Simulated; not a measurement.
# BrH₂NSi: reading failed and doubtful runs

Aim: try 3 inputs for BrH₂NSi as typed, read how each ends, and find what has to change.

The runs use an electronic-structure code, Gaussian basis; the settings change from run to run.

## 1. The relaxed structure

The geometry comes from an earlier relaxation with PBE0-D4 in a triple-zeta def2 set; it is a stationary point.

SMILES `N[Si]Br`, 5 atoms, charge 0, spin multiplicity 1.

Atoms are counted from 1 here; the program's logs count them from 0.

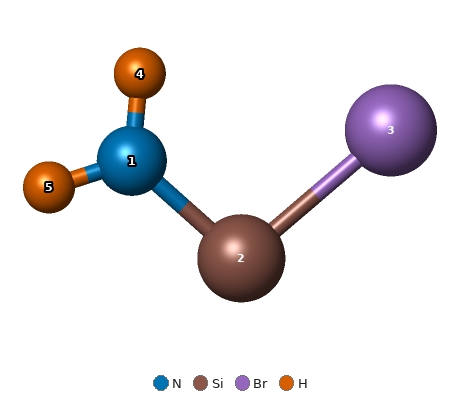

The structure; nitrogen blue, silicon brown, bromine purple, hydrogen orange; atoms are numbered from 1 in the order of the file.

## 2. Attempt 1

File in.yaml:

```yaml
crystal:
  periodic: [false, false, false]
  atoms:
    - {symbol: N, position_ang: [-0.894739, 0.454924, -0.790163]}
    - {symbol: Si, position_ang: [-0.419154, -2.025553, 1.195608]}
    - {symbol: Br, position_ang: [3.600853, -1.069392, 2.416969]}
    - {symbol: H, position_ang: [0.355868, 1.840847, -1.182410]}
    - {symbol: H, position_ang: [-2.548530, 0.660092, -1.718240]}
basis:
  gaussian: {orbitals: "6-31G*"}
total_charge: -1
magnetization: {spin_polarized: true, initial_magnetization: 1}
hamiltonian: {xc: {name: revPBE0}, pseudopotentials: {relativity: none}}
output: {forces: true}
```

Command:

```
$ dft run in.yaml --threads 4 --pin off --events-out ev --progress --plain --max-ram 10444MiB
```

The program printed (excerpt; [...] marks lines left out):

```text
Functional definition: revPBE0
  name "revPBE0"
  cite "Zhang & Yang, Phys. Rev. Lett. 80, 890 (1998) doi:10.1103/PhysRevLett.80.890"
  cite "Adamo & Barone, J. Chem. Phys. 110, 6158 (1999) doi:10.1063/1.478522"
  cite "Perdew, Burke & Ernzerhof, Phys. Rev. Lett. 77, 3865 (1996) doi:10.1103/PhysRevLett.77.3865"
[...]
700 factors; integrals over basis functions are off by at most 3.1e-4 eV
[...]
mean field -79421.70920985 eV, -2918.6939794939 hartree, gradient 6.7e-6 eV, S^2 2.776042; 12 other end points of the search recorded, 0 dependent functions left out
[...]
reference -79421.70925331 eV, -2918.6939810910 hartree; 30, 29 occupied and 43, 44 virtual orbitals, 700 factors
Total energy: -79421.70925331 eV, -2918.6939810910 hartree
Atom 0 at    -0.894739     0.454924    -0.790163 Å, force    -0.261272     0.841905    -0.721314 eV/Å
Atom 1 at    -0.419154    -2.025553     1.195608 Å, force     0.323330     0.523631    -0.218918 eV/Å
Atom 2 at     3.600853    -1.069392     2.416969 Å, force    -0.374378    -0.103775    -0.103284 eV/Å
Atom 3 at     0.355868     1.840847    -1.182410 Å, force    -1.044409    -1.125757     0.305088 eV/Å
Atom 4 at    -2.548530     0.660092    -1.718240 Å, force     1.356729    -0.136004     0.738429 eV/Å
Dipole moment:    -0.643528    -0.068108    -0.255818 e Å
```

Run time: 8.5 s. Hardware: 4 threads of Arm Neoverse V1, shared host.

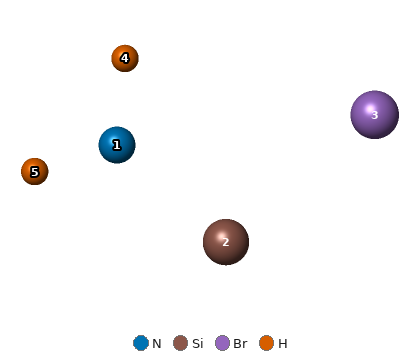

The geometry of this input.

Diagnosis: It ended without an error, which proves nothing about the input. The coordinates are in bohr but typed as ångström. The shortest distance is 1.91 Å (N1–H5), against 1.01 Å in the relaxed molecule. It also asks for charge -1 and multiplicity 2, another species or state than the molecule above. Its energy is no property of the relaxed molecule. Cure: take the coordinates from the file in ångström, and set charge and spin to those of the species named.

## 3. Attempt 2

File in.yaml:

```yaml
crystal:
  periodic: [false, false, false]
  atoms:
    - {symbol: N, position_ang: [-0.760824, 0.382681, -0.423137]}
    - {symbol: Si, position_ang: [-0.218022, -1.338246, 1.040244]}
    - {symbol: Br, position_ang: [2.568799, -0.721406, 1.601641]}
    - {symbol: H, position_ang: [0.128065, 1.228579, -0.811365]}
    - {symbol: H, position_ang: [-1.605757, 0.380809, -1.015283]}
basis:
  gaussian: {orbitals: def2-TZVPP, point_charges: [{charge: 1.00, position_ang: [5.088, 0.866, -0.262]}]}
magnetization: {spin_polarized: true, initial_magnetization: 2}
hamiltonian: {xc: {name: rPW86-PBE}, dispersion: d3bj, pseudopotentials: {relativity: none}}
accuracy: high
relax: {f_tol: 0.0001, max_steps: 2}
output: {forces: true}
```

Same command.

The program printed:

```text
Functional definition: rPW86-PBE
  name "rPW86-PBE"
  cite "Murray, Lee & Langreth, J. Chem. Theory Comput. 5, 2754 (2009) doi:10.1021/ct900365q"
  cite "Perdew, Burke & Ernzerhof, Phys. Rev. Lett. 77, 3865 (1996) doi:10.1103/PhysRevLett.77.3865"
  parent pbe
  exchange = rpw86_x
  correlation = pbe_c
2445 factors; integrals over basis functions are off by at most 3.1e-9 eV
mean field evaluation 1: about -79463.4543 eV, gradient 5.5e1 eV
mean field evaluation 2: about -79311.1977 eV, gradient 1.1e2 eV
mean field evaluation 4: about -79472.1009 eV, gradient 2.9e1 eV
mean field evaluation 8: about -79478.1999 eV, gradient 2.4e0 eV
mean field evaluation 16: about -79478.2462 eV, gradient 1.4e-2 eV
mean field evaluation 32: about -79478.2462 eV, gradient 1.0e-7 eV
mean field evaluation 64: about -79475.0859 eV, gradient 7.8e0 eV
mean field -79478.24623481 eV, -2920.7716768389 hartree, gradient 9.5e-8 eV, S^2 2.009992; 10 other end points of the search recorded, 0 dependent functions left out
the calculation of the forces begins
reference -79478.24624618 eV, -2920.7716772570 hartree; 30, 28 occupied and 119, 121 virtual orbitals, 2445 factors
relax step   1: F+E_penalty+E_count = -79478.35005835 eV  Δ(F+E_penalty+E_count) = +0.000e0 eV  max|allowed force component| = 3.614e0 eV/Å  Δτ_max = 0.0000 Å  (209 SCF iters, accepted)
these checks for a lower state are left out or cut short: starts, cluster_reference, orbital_swaps, neighbouring_geometries, increment
2456 factors; integrals over basis functions are off by at most 3.3e-9 eV
mean field evaluation 96: about -79479.2781 eV, gradient 3.0e-8 eV
mean field -79479.27813236 eV, -2920.8095983746 hartree, gradient 3.0e-8 eV, S^2 2.009398; 0 other end points of the search recorded, 0 dependent functions left out
the calculation of the forces begins
reference -79479.27814349 eV, -2920.8095987836 hartree; 30, 28 occupied and 119, 121 virtual orbitals, 2456 factors
relax step   2: F+E_penalty+E_count = -79479.38157108 eV  Δ(F+E_penalty+E_count) = -1.032e0 eV  max|allowed force component| = 1.599e0 eV/Å  Δτ_max = 0.1945 Å  (61 SCF iters, accepted)
Error: geometry relaxation did not converge after 2 steps: max|allowed force component| = 1.60e0 eV/Å (threshold 1.0e-4). Raise `relax.max_steps` over both its present limit and 2, loosen `relax.f_tol`, or start from a geometry closer to equilibrium. Where this run's directory can be resumed (`checkpoint.write`), a resume goes on for up to `relax.max_steps` more
```

It took 31 s on 4 threads of Arm Neoverse V1, shared host; peak memory 0.76 GiB.

What is wrong: The run did not converge. The relaxation is allowed too few steps for its threshold. The start was also shaken off the relaxed geometry, so there is far to go. It also asks for charge 0 and multiplicity 3, another species or state than the molecule above. Its coordinates are also moved off the relaxed structure. To mend it, raise relax.max_steps, and remove the point charge, and set charge and spin to those of the species named.

## 4. Attempt 3

File in.yaml:

```yaml
crystal:
  periodic: [false, false, false]
  atoms:
    - {symbol: N, position_ang: [-0.473475, 0.240735, -0.418136]}
    - {symbol: Si, position_ang: [-0.221807, -1.071876, 0.632688]}
    - {symbol: Br, position_ang: [1.905488, -0.565898, 1.279005]}
    - {symbol: H, position_ang: [0.188317, 0.974134, -0.625704]}
    - {symbol: H, position_ang: [-1.348623, 0.349305, -0.909253]}
basis:
  gaussian: {orbitals: cc-pVTZ, point_charges: [{charge: 0.50, position_ang: [4.859, 0.782, -0.560]}]}
magnetization: {spin_polarized: true, initial_magnetization: 6}
hamiltonian: {xc: {name: CAM-B3LYP}, dispersion: d3bjatm, pseudopotentials: {relativity: scalar}}
accuracy: high
output: {forces: true}
```

Same command.

The program printed (excerpt; [...] marks lines left out):

```text
Functional definition: CAM-B3LYP
  name "CAM-B3LYP"
  cite "Yanai, Tew & Handy, Chem. Phys. Lett. 393, 51 (2004) doi:10.1016/j.cplett.2004.06.011"
  cite "Iikura, Tsuneda, Yanai & Hirao, J. Chem. Phys. 115, 3540 (2001) doi:10.1063/1.1383587"
  cite "Becke, Phys. Rev. A 38, 3098 (1988) doi:10.1103/PhysRevA.38.3098"
  cite "Lee, Yang & Parr, Phys. Rev. B 37, 785 (1988) doi:10.1103/PhysRevB.37.785"
  cite "Vosko, Wilk & Nusair, Can. J. Phys. 58, 1200 (1980) doi:10.1139/p80-159"
[...]
  # Exact exchange under (alpha + beta erf(omega r))/r, Becke's under what is left of 1/r.
[...]
2209 factors; integrals over basis functions are off by at most 4.8e-9 eV
397 factors; integrals over basis functions are off by at most 1.8e-9 eV
[...]
mean field -80124.35835941 eV, -2944.5158594677 hartree, gradient 2.7e-8 eV, S^2 12.005938; 4 other end points of the search recorded, 0 dependent functions left out
[...]
reference -80124.35837526 eV, -2944.5158600500 hartree; 32, 26 occupied and 103, 109 virtual orbitals, 2209 factors
Total energy: -80124.46010985 eV, -2944.5195987274 hartree
Relativity: scalar
Atom 0 at    -0.473475     0.240735    -0.418136 Å, force    -1.566359     2.054545    -2.122111 eV/Å
Atom 1 at    -0.221807    -1.071876     0.632688 Å, force    -3.723515    -5.405871     2.057286 eV/Å
Atom 2 at     1.905488    -0.565898     1.279005 Å, force     5.287410     0.933273     1.825570 eV/Å
Atom 3 at     0.188317     0.974134    -0.625704 Å, force     1.777634     1.990305    -0.581889 eV/Å
Atom 4 at    -1.348623     0.349305    -0.909253 Å, force    -1.768512     0.439335    -1.187544 eV/Å
Dipole moment:     0.115964    -0.029674     0.142835 e Å
```

Run time: 19 s. Hardware: 4 threads of Arm Neoverse V1, shared host; peak memory 0.91 GiB.

Diagnosis: The run converged, but a converged run isn't a right one. The spin is set far too high for this molecule. It asks for 6 unpaired electrons; the ground state has 0. Its energy belongs to an excited spin state, not the ground state. Fix: set initial_magnetization back to that of the ground state, and remove the point charge.

## 5. How the tries ended

```csv
attempt,level,ended,cause,time
1,revPBE0/6-31G*,converged,the coordinates are in bohr but typed as ångström,8.5 s
2,rPW86-PBE/def2-TZVPP,not converged,the relaxation is allowed too few steps for its threshold,31 s
3,CAM-B3LYP/cc-pVTZ,converged,the spin is set far too high for this molecule,19 s
```

2 converged, 1 not converged. The dangerous case is the input that converges on a wrong geometry, charge, spin, basis or grid: often only a look at the input shows it.
